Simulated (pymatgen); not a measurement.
# Eu₂O₃: X-ray powder diffraction

Eu₂O₃ (space group Ia3̄, No. 206), a = 10.868 Å. What is shown is a simulation from the crystal structure: Mo Kα₁ radiation (0.7093 Å), from 2° to 18°, kinematic theory, the atoms at rest. Lines under 1 % of the strongest are left out.

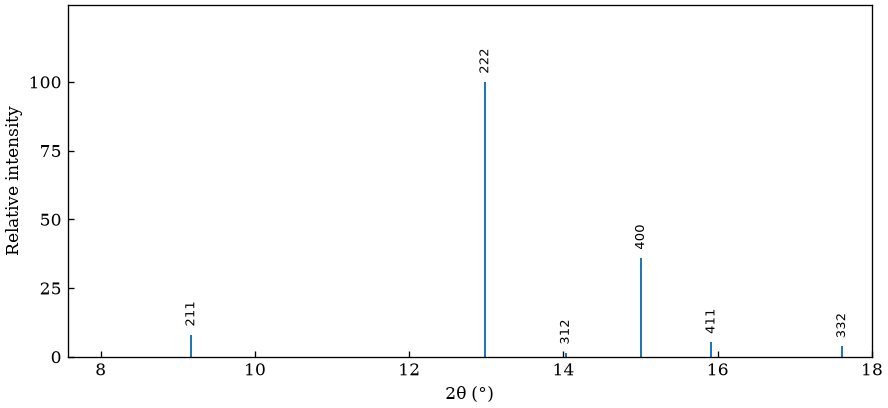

(222) dominates at 2θ = 12.98° (d = 3.137 Å). The next strongest, (400) at 15.00°, reaches 36 % of it. Towards low angles the pattern ends with (211) at 9.17°, from planes 4.437 Å apart. In a cubic cell a = d√(h² + k² + l²); (400) at 15.00° has d = 2.7171 Å and so gives a = 2.7171 × √16 = 10.868 Å.

Run time: 1.3 s on 1 thread of Arm Neoverse V2, shared host (pymatgen, X-ray powder pattern, Eu2O3).
